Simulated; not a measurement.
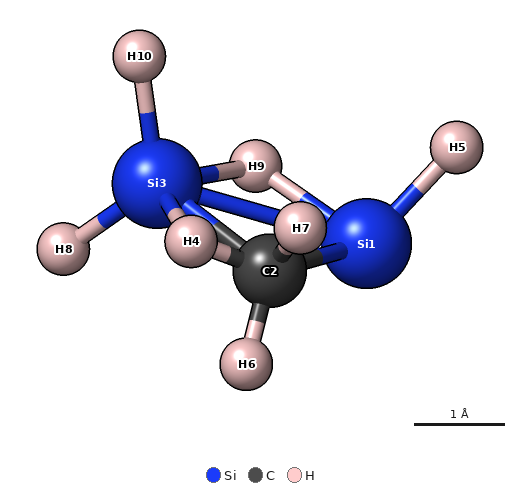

Fig. 1: The input geometry (ball-and-stick view, seen at a tilt; atoms are numbered from 1 in the order of the input).

**CH7Si2 (charge +1): geometry relaxation**

The run: geometry relaxation of CH7Si2, charge +1. Method and program: RKS PBE-D4/def2-SVP.

Figures and captions count atoms from 1; the log counts them from 0 in places.

### The input
```yaml
crystal:
  periodic: [false, false, false]
  atoms:
    - {symbol: Si, position_ang: [-1.070420, 0.623291, -0.293188]}
    - {symbol: C, position_ang: [0.532272, -0.027372, -0.968691]}
    - {symbol: Si, position_ang: [0.806532, -0.610066, 0.772964]}
    - {symbol: H, position_ang: [1.495853, -0.373596, -0.694391]}
    - {symbol: H, position_ang: [-1.166084, 2.053965, 0.036938]}
    - {symbol: H, position_ang: [0.428104, -0.822904, -1.705609]}
    - {symbol: H, position_ang: [1.228531, 0.738809, -1.307956]}
    - {symbol: H, position_ang: [0.538931, -2.021177, 1.092543]}
    - {symbol: H, position_ang: [-0.678944, 0.037995, 1.239128]}
    - {symbol: H, position_ang: [1.677949, 0.185236, 1.652212]}
basis:
  gaussian: {orbitals: def2-SVP}
total_charge: 1
hamiltonian: {xc: pbe, dispersion: d4}
relax: {f_tol: 0.03, max_steps: 250}
```

Launched with:
```bash
dft run in.yaml --threads 2 --pin off --events-out ev --progress --plain --max-ram 4352MiB
```

### The program's output
```
Functional definition: PBE
  name "PBE"
  cite "Perdew, Burke & Ernzerhof, Phys. Rev. Lett. 77, 3865 (1996) doi:10.1103/PhysRevLett.77.3865"
  parent pbe
  parameter kappa = 0.804
  parameter beta = 0.06672455060314922
  exchange = pbe_x(kappa = kappa, mu = beta*pi^2/3)
  correlation = pbe_c(beta = beta)
956 factors; their error is unknown
mean field evaluation 1: about -16867.1748 eV, gradient 7.0e1 eV
mean field evaluation 2: about -16848.3225 eV, gradient 9.8e1 eV
mean field evaluation 4: about -16878.7533 eV, gradient 6.5e0 eV
mean field evaluation 8: about -16878.9672 eV, gradient 1.7e-1 eV
mean field evaluation 16: about -16878.8943 eV, gradient 7.7e-5 eV
mean field -16878.89425358 eV, -620.2879228936 hartree, gradient 2.2e-5 eV, S^2 0.000000; 0 other end points of the search recorded, 0 dependent functions left out
the calculation of the forces begins
reference -16878.89428766 eV, -620.2879241459 hartree; 20, 20 occupied and 65, 65 virtual orbitals, 956 factors
relax step   1: F+E_penalty+E_count = -16879.06846197 eV  Δ(F+E_penalty+E_count) = +0.000e0 eV  max|allowed force component| = 4.594e0 eV/Å  Δτ_max = 0.0000 Å  (28 SCF iters, accepted)
these checks for a lower state are left out or cut short: starts, cluster_reference, orbital_swaps, neighbouring_geometries, increment
956 factors; their error is unknown
mean field -16880.22685325 eV, -620.3368950281 hartree, gradient 1.2e-5 eV, S^2 0.000000; 0 other end points of the search recorded, 0 dependent functions left out
the calculation of the forces begins
reference -16880.22688695 eV, -620.3368962667 hartree; 20, 20 occupied and 65, 65 virtual orbitals, 956 factors
relax step   2: F+E_penalty+E_count = -16880.40286693 eV  Δ(F+E_penalty+E_count) = -1.334e0 eV  max|allowed force component| = 1.996e0 eV/Å  Δτ_max = 0.1950 Å  (28 SCF iters, accepted)
these checks for a lower state are left out or cut short: starts, cluster_reference, orbital_swaps, neighbouring_geometries, increment
956 factors; their error is unknown
mean field evaluation 32: about -16880.8528 eV, gradient 2.3e-5 eV
mean field -16880.85282683 eV, -620.3598991330 hartree, gradient 2.3e-5 eV, S^2 0.000000; 0 other end points of the search recorded, 0 dependent functions left out
the calculation of the forces begins
reference -16880.85286076 eV, -620.3599003798 hartree; 20, 20 occupied and 65, 65 virtual orbitals, 956 factors
relax step   3: F+E_penalty+E_count = -16881.03398333 eV  Δ(F+E_penalty+E_count) = -6.311e-1 eV  max|allowed force component| = 1.844e0 eV/Å  Δτ_max = 0.1988 Å  (33 SCF iters, accepted)
these checks for a lower state are left out or cut short: starts, cluster_reference, orbital_swaps, neighbouring_geometries, increment
956 factors; their error is unknown
mean field -16881.09011735 eV, -620.3686193987 hartree, gradient 1.3e-5 eV, S^2 0.000000; 0 other end points of the search recorded, 0 dependent functions left out
the calculation of the forces begins
reference -16881.09015123 eV, -620.3686206439 hartree; 20, 20 occupied and 65, 65 virtual orbitals, 956 factors
relax step   4: F+E_penalty+E_count = -16881.27478810 eV  Δ(F+E_penalty+E_count) = -2.408e-1 eV  max|allowed force component| = 7.149e-1 eV/Å  Δτ_max = 0.2000 Å  (26 SCF iters, accepted)
these checks for a lower state are left out or cut short: starts, cluster_reference, orbital_swaps, neighbouring_geometries, increment
956 factors; their error is unknown
mean field -16881.20190452 eV, -620.3727275014 hartree, gradient 1.2e-5 eV, S^2 0.000000; 0 other end points of the search recorded, 0 dependent functions left out
the calculation of the forces begins
reference -16881.20193843 eV, -620.3727287477 hartree; 20, 20 occupied and 65, 65 virtual orbitals, 956 factors
relax step   5: F+E_penalty+E_count = -16881.38745480 eV  Δ(F+E_penalty+E_count) = -1.127e-1 eV  max|allowed force component| = 3.204e-1 eV/Å  Δτ_max = 0.1932 Å  (27 SCF iters, accepted)
these checks for a lower state are left out or cut short: starts, cluster_reference, orbital_swaps, neighbouring_geometries, increment
956 factors; their error is unknown
mean field -16881.21343626 eV, -620.3731512850 hartree, gradient 2.7e-5 eV, S^2 0.000000; 0 other end points of the search recorded, 0 dependent functions left out
the calculation of the forces begins
reference -16881.21347051 eV, -620.3731525437 hartree; 20, 20 occupied and 65, 65 virtual orbitals, 956 factors
relax step   6: F+E_penalty+E_count = -16881.39912487 eV  Δ(F+E_penalty+E_count) = -1.167e-2 eV  max|allowed force component| = 5.183e-1 eV/Å  Δτ_max = 0.1997 Å  (26 SCF iters, accepted)
these checks for a lower state are left out or cut short: starts, cluster_reference, orbital_swaps, neighbouring_geometries, increment
956 factors; their error is unknown
mean field -16881.25204798 eV, -620.3745702398 hartree, gradient 2.0e-5 eV, S^2 0.000000; 0 other end points of the search recorded, 0 dependent functions left out
the calculation of the forces begins
reference -16881.25208208 eV, -620.3745714929 hartree; 20, 20 occupied and 65, 65 virtual orbitals, 956 factors
relax step   7: F+E_penalty+E_count = -16881.43748693 eV  Δ(F+E_penalty+E_count) = -3.836e-2 eV  max|allowed force component| = 3.306e-1 eV/Å  Δτ_max = 0.1039 Å  (26 SCF iters, accepted)
these checks for a lower state are left out or cut short: starts, cluster_reference, orbital_swaps, neighbouring_geometries, increment
956 factors; their error is unknown
mean field evaluation 64: about -16881.2576 eV, gradient 1.5e-1 eV
mean field -16881.25766378 eV, -620.3747766164 hartree, gradient 2.5e-5 eV, S^2 0.000000; 0 other end points of the search recorded, 0 dependent functions left out
the calculation of the forces begins
reference -16881.25769792 eV, -620.3747778710 hartree; 20, 20 occupied and 65, 65 virtual orbitals, 956 factors
relax step   8: F+E_penalty+E_count = -16881.44380085 eV  Δ(F+E_penalty+E_count) = -6.314e-3 eV  max|allowed force component| = 2.021e-1 eV/Å  Δτ_max = 0.1189 Å  (26 SCF iters, accepted)
these checks for a lower state are left out or cut short: starts, cluster_reference, orbital_swaps, neighbouring_geometries, increment
956 factors; their error is unknown
mean field -16881.26570580 eV, -620.3750721554 hartree, gradient 1.9e-5 eV, S^2 0.000000; 0 other end points of the search recorded, 0 dependent functions left out
the calculation of the forces begins
reference -16881.26573993 eV, -620.3750734096 hartree; 20, 20 occupied and 65, 65 virtual orbitals, 956 factors
relax step   9: F+E_penalty+E_count = -16881.45180442 eV  Δ(F+E_penalty+E_count) = -8.004e-3 eV  max|allowed force component| = 7.345e-2 eV/Å  Δτ_max = 0.0722 Å  (27 SCF iters, accepted)
these checks for a lower state are left out or cut short: starts, cluster_reference, orbital_swaps, neighbouring_geometries, increment
956 factors; their error is unknown
mean field -16881.26628766 eV, -620.3750935383 hartree, gradient 2.0e-5 eV, S^2 0.000000; 0 other end points of the search recorded, 0 dependent functions left out
the calculation of the forces begins
reference -16881.26632177 eV, -620.3750947919 hartree; 20, 20 occupied and 65, 65 virtual orbitals, 956 factors
relax step  10: F+E_penalty+E_count = -16881.45227054 eV  Δ(F+E_penalty+E_count) = -4.661e-4 eV  max|allowed force component| = 2.503e-2 eV/Å  Δτ_max = 0.0177 Å  (27 SCF iters, accepted)
956 factors; their error is unknown
mean field evaluation 96: about -16881.2663 eV, gradient 2.0e-2 eV
```

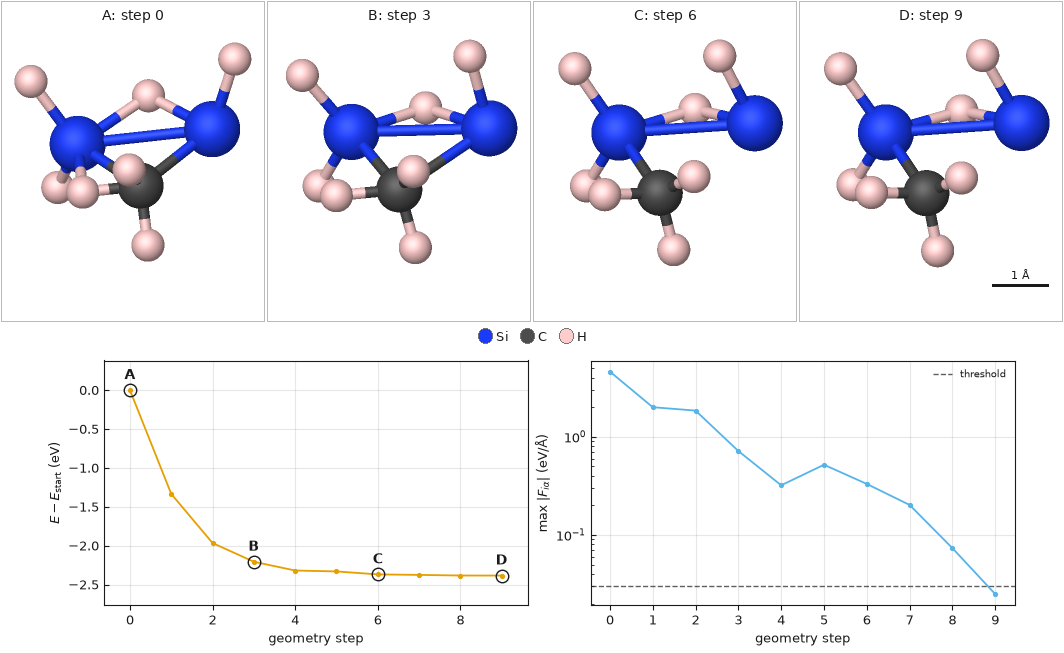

Fig. 2: Frames of the relaxation (ball-and-stick view, seen at a tilt) above the curves, on which the letters mark them (the first geometry is step 0 here and step 1 in the log).

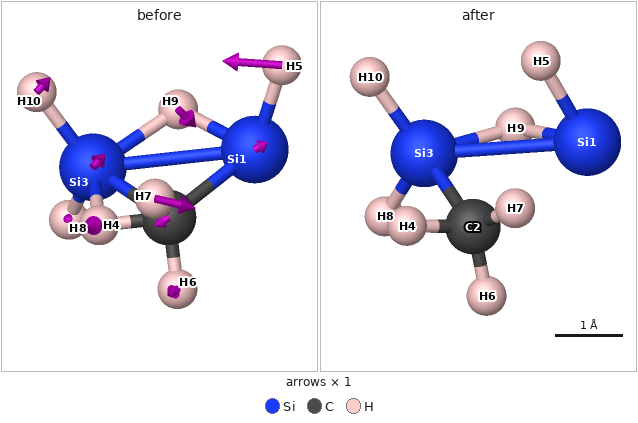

Fig. 3: Before (left) and after (right) the relaxation, at one scale (ball-and-stick view, seen at a tilt). The pink arrows give the displacements, at true length. After 9 geometry steps the energy has fallen by 2.384 eV. Largest force component: 4.6 eV/Å at the start, 0.025 eV/Å at the end. The atom that moves furthest after the best rigid fit is H5 (0.91 Å). Largest moves by element: H 0.91 Å, Si 0.30 Å, C 0.26 Å. Among the contacts that change: Si3–H4 1.638 → 2.247 Å, Si1–C2 1.857 → 2.297 Å, C2–Si3 1.857 → 1.942 Å, Si3–H9 1.686 → 1.616 Å. Bonds break: Si3–H4 (1.64 → 2.25 Å). Among the angles that change: Si3–Si1–H5 115.8° → 72.8°, Si3–C2–H4 61.3° → 90.2°, H4–C2–H7 74.3° → 97.7°. (Atoms are counted from 1 in the order of the input.)

```
mean field -16881.26628766 eV, -620.3750935383 hartree, gradient 2.0e-5 eV, S^2 0.000000; 1 other end points of the search recorded, 0 dependent functions left out
the calculation of the forces begins
reference -16881.26632177 eV, -620.3750947919 hartree; 20, 20 occupied and 65, 65 virtual orbitals, 956 factors
Total energy: -16881.45230466 eV, -620.3819295367 hartree
Atom 0 at    -1.212097     0.822638    -0.339488 Å, force     0.014043    -0.012557     0.000299 eV/Å
Atom 1 at     0.747851    -0.176547    -0.998474 Å, force     0.005527     0.005128    -0.000918 eV/Å
Atom 2 at     0.571107    -0.470610     0.912878 Å, force    -0.003660    -0.002804    -0.023331 eV/Å
Atom 3 at     1.868757    -0.181661    -0.899001 Å, force     0.023647    -0.003346     0.007124 eV/Å
Atom 4 at    -0.347561     1.852510     0.413041 Å, force     0.006520    -0.002964    -0.004498 eV/Å
Atom 5 at     0.463056    -1.052687    -1.610879 Å, force    -0.016434     0.002993     0.005013 eV/Å
Atom 6 at     0.655798     0.761969    -1.600203 Å, force    -0.025026     0.006479     0.005405 eV/Å
Atom 7 at     0.605718    -1.948980     1.104030 Å, force    -0.002595    -0.002304     0.005095 eV/Å
Atom 8 at    -1.012689    -0.192167     1.076000 Å, force     0.002376     0.003570    -0.003390 eV/Å
Atom 9 at     1.452783     0.369717     1.766047 Å, force    -0.004397     0.005805     0.009201 eV/Å
Dipole moment:     0.211613    -0.026939    -0.042584 e Å
```

### Trajectory as extended XYZ (Å, eV, eV/Å), 10 frames, from step=1 to step=10
```
10
Properties=species:S:1:pos:R:3:forces:R:3 step=1 energy=-16879.06846
Si   -1.0704    0.6233   -0.2932   -3.7944  -0.4050   0.4746
C     0.5323   -0.0274   -0.9687   -0.4606   0.1029  -2.1561
Si    0.8065   -0.6101    0.7730   -0.9490   0.1723   3.4718
H     1.4959   -0.3736   -0.6944    4.5943  -1.6223   0.5999
H    -1.1661    2.0540    0.0369    1.1548   1.0050   0.3587
H     0.4281   -0.8229   -1.7056   -0.5559  -0.2742  -0.7658
H     1.2285    0.7388   -1.3080   -0.2936   1.5899  -1.1272
H     0.5389   -2.0212    1.0925    0.0181  -0.3411  -0.3044
H    -0.6789    0.0380    1.2391   -0.3024  -0.3752  -0.3419
H     1.6779    0.1852    1.6522    0.5885   0.1477  -0.2095
10
Properties=species:S:1:pos:R:3:forces:R:3 step=2 energy=-16880.40287
Si   -1.1826    0.5713   -0.3163   -1.9956   0.7134   0.3535
C     0.5407   -0.0429   -0.9624    1.7368  -0.1100  -1.5643
Si    0.7579   -0.5616    0.8578   -0.9856   0.2187   1.8927
H     1.5852   -0.3793   -0.6451    1.4878  -0.5028  -0.0687
H    -0.9733    2.0506    0.0661    0.6165  -0.2689   0.0921
H     0.4227   -0.8345   -1.7237   -0.2711  -0.0553  -0.1636
H     1.1393    0.8138   -1.3779   -0.8563   0.3096  -0.2560
H     0.5450   -2.0168    1.0792    0.1466  -0.0248  -0.1833
H    -0.7967   -0.0278    1.2042   -0.0368  -0.2958   0.0456
H     1.7546    0.2115    1.6420    0.1577   0.0161  -0.1479
10
Properties=species:S:1:pos:R:3:forces:R:3 step=3 energy=-16881.03398
Si   -1.2740    0.5741   -0.3270   -0.3205   0.6835   0.0891
C     0.5975   -0.0719   -0.9832    1.8437   0.0893  -0.3810
Si    0.6687   -0.5023    0.9394   -0.4875  -0.0157   0.1390
H     1.6828   -0.3996   -0.6319   -0.2711   0.1044  -0.4503
H    -0.7891    1.9962    0.1173    0.1078  -0.5078   0.0123
H     0.4323   -0.8610   -1.7470   -0.1557   0.0180   0.1343
H     1.0273    0.8759   -1.4506   -0.7083  -0.4917   0.3023
H     0.5766   -1.9971    1.0526    0.0679   0.2394   0.0012
H    -0.8930   -0.0628    1.2148    0.0564  -0.1569   0.1445
H     1.7636    0.2327    1.6395   -0.1328   0.0374   0.0085
10
Properties=species:S:1:pos:R:3:forces:R:3 step=4 energy=-16881.27479
Si   -1.2540    0.6878   -0.3494   -0.1574   0.0012   0.0688
C     0.6666   -0.0934   -0.9867    0.7149  -0.3375  -0.3185
Si    0.6158   -0.4750    0.9303   -0.1613  -0.2363   0.0442
H     1.7366   -0.4363   -0.7059   -0.1598   0.1632  -0.3271
H    -0.6426    1.9658    0.2501    0.1860  -0.1687   0.1526
H     0.3672   -0.8906   -1.7047    0.0316   0.1712   0.1299
H     0.9723    0.8606   -1.4956   -0.2975  -0.2189   0.2002
H     0.6588   -1.9744    1.0924    0.0008   0.3316  -0.0635
H    -0.9603   -0.2014    1.1547   -0.1015   0.1990  -0.0362
H     1.6324    0.3411    1.6388   -0.0558   0.0952   0.1496
10
Properties=species:S:1:pos:R:3:forces:R:3 step=5 energy=-16881.38746
Si   -1.2594    0.6993   -0.3698    0.1894   0.3204   0.2678
C     0.7113   -0.1336   -1.0036    0.2638  -0.0813  -0.1149
Si    0.5867   -0.4538    0.9252   -0.0343   0.1206  -0.0724
H     1.7954   -0.4255   -0.7920   -0.1312   0.1398  -0.1716
H    -0.5212    1.8648    0.3613   -0.0818  -0.2012  -0.1722
H     0.3669   -0.9210   -1.7083    0.0591   0.0846   0.1112
H     0.8902    0.8529   -1.5075   -0.1172  -0.2371   0.1300
H     0.6665   -1.9319    1.0896   -0.0340  -0.0136   0.0377
H    -0.9927   -0.1608    1.1385    0.0307  -0.1157  -0.0234
H     1.5492    0.3937    1.6904   -0.1445  -0.0165   0.0078
10
Properties=species:S:1:pos:R:3:forces:R:3 step=6 energy=-16881.39912
Si   -1.2184    0.8165   -0.3475   -0.1371  -0.1360   0.0198
C     0.7536   -0.1789   -1.0329    0.1937   0.1586   0.0882
Si    0.5652   -0.4579    0.8948    0.5183  -0.3772   0.2252
H     1.8771   -0.3147   -0.9365   -0.2377   0.1387  -0.0032
H    -0.3988    1.8658    0.4263    0.0915  -0.0305  -0.0259
H     0.4116   -1.0019   -1.6959   -0.0593   0.0853   0.1600
H     0.7347    0.8126   -1.5679    0.0259  -0.2513   0.1081
H     0.6436   -1.9327    1.1701    0.0010   0.1440  -0.1870
H    -0.9663   -0.2292    1.1261   -0.4572   0.2509  -0.2396
H     1.3905    0.4045    1.7872    0.0609   0.0176  -0.1455
10
Properties=species:S:1:pos:R:3:forces:R:3 step=7 energy=-16881.43749
Si   -1.2207    0.7898   -0.3158   -0.0845   0.1778  -0.3306
C     0.7617   -0.1720   -0.9909   -0.1229  -0.0262   0.0148
Si    0.5702   -0.4860    0.9246    0.2484   0.0702  -0.1377
H     1.8852   -0.2131   -0.9164   -0.0464  -0.0257   0.0842
H    -0.3775    1.8820    0.3628    0.0037  -0.0418   0.1077
H     0.4355   -1.0233   -1.6157    0.0503  -0.0674  -0.0087
H     0.6856    0.7774   -1.5768   -0.0614   0.0342   0.0553
H     0.6124   -1.9680    1.0922   -0.0362   0.0351   0.0521
H    -1.0060   -0.1760    1.0934    0.0529  -0.1027   0.1250
H     1.4463    0.3732    1.7666   -0.0038  -0.0535   0.0378
10
Properties=species:S:1:pos:R:3:forces:R:3 step=8 energy=-16881.44380
Si   -1.2002    0.8437   -0.3563    0.0319  -0.0424   0.2021
C     0.7455   -0.1780   -1.0042    0.1392  -0.0083  -0.0080
Si    0.5752   -0.4642    0.9024   -0.1261  -0.0034   0.0571
H     1.8683   -0.1918   -0.8923   -0.0520   0.0422  -0.0738
H    -0.3542    1.8408    0.4718    0.0195  -0.0232  -0.1543
H     0.4588   -1.0688   -1.5983   -0.0193   0.1066  -0.0159
H     0.6497    0.7584   -1.6124    0.0481  -0.0798  -0.0025
H     0.6115   -1.9405    1.1123    0.0126  -0.0005  -0.0261
H    -1.0111   -0.1988    1.0467   -0.0641  -0.0066  -0.0006
H     1.4492    0.3833    1.7542    0.0102   0.0155   0.0221
10
Properties=species:S:1:pos:R:3:forces:R:3 step=9 energy=-16881.45180
Si   -1.2122    0.8179   -0.3432    0.0359   0.0089   0.0371
C     0.7483   -0.1726   -0.9986   -0.0200  -0.0734   0.0406
Si    0.5733   -0.4699    0.9122   -0.0124   0.0125   0.0078
H     1.8687   -0.1878   -0.9049    0.0433   0.0101   0.0009
H    -0.3361    1.8449    0.4020   -0.0366   0.0020   0.0101
H     0.4537   -1.0442   -1.6110   -0.0012  -0.0266  -0.0259
H     0.6538    0.7690   -1.5912   -0.0058   0.0493  -0.0350
H     0.6083   -1.9472    1.1096    0.0051  -0.0101  -0.0101
H    -1.0104   -0.1986    1.0755   -0.0081   0.0251  -0.0161
H     1.4455    0.3728    1.7735   -0.0002   0.0023  -0.0093
10
Properties=species:S:1:pos:R:3:forces:R:3 step=10 energy=-16881.45227
Si   -1.2121    0.8226   -0.3395    0.0140  -0.0126   0.0003
C     0.7479   -0.1765   -0.9985    0.0055   0.0051  -0.0009
Si    0.5711   -0.4706    0.9129   -0.0037  -0.0028  -0.0233
H     1.8688   -0.1817   -0.8990    0.0236  -0.0033   0.0071
H    -0.3476    1.8525    0.4130    0.0065  -0.0030  -0.0045
H     0.4631   -1.0527   -1.6109   -0.0164   0.0030   0.0050
H     0.6558    0.7620   -1.6002   -0.0250   0.0065   0.0054
H     0.6057   -1.9490    1.1040   -0.0026  -0.0023   0.0051
H    -1.0127   -0.1922    1.0760    0.0024   0.0036  -0.0034
H     1.4528    0.3697    1.7660   -0.0044   0.0058   0.0092
```

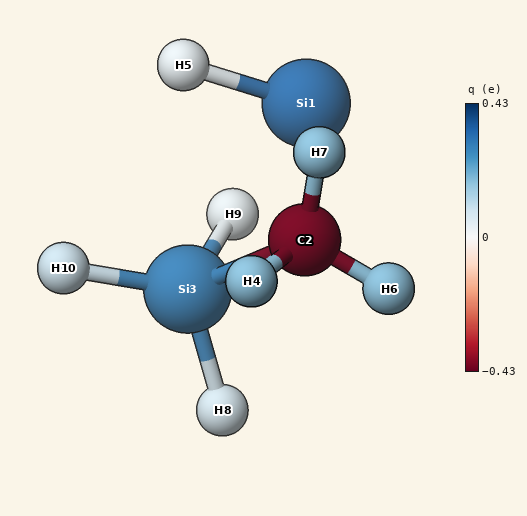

Fig. 4: Mulliken charges, as the colour of each atom (ball-and-stick view, seen at a tilt; atoms are numbered from 1 in the order of the input). By element: Si +0.30 to +0.33, C −0.41 and H +0.04 to +0.18 e.

### Results in brief

```json
{"quantity": "outcome", "value": "converged"}
{"quantity": "total energy", "value": "−16881.4523 eV"}
{"quantity": "mean-field energy", "value": "−16881.2663 eV"}
{"quantity": "dispersion energy", "value": "−0.1860 eV"}
{"quantity": "SCF solution under orbital rotations", "value": "stable"}
{"quantity": "largest force (length of the vector) at the end", "value": "0.026 eV/Å"}
{"quantity": "hardware", "value": "2 threads of Arm Neoverse V2, 23 GiB of memory available, shared host"}
{"quantity": "wall time", "value": "13 s (CPU time 25 s)"}
{"quantity": "peak memory", "value": "0.11 GiB"}
```
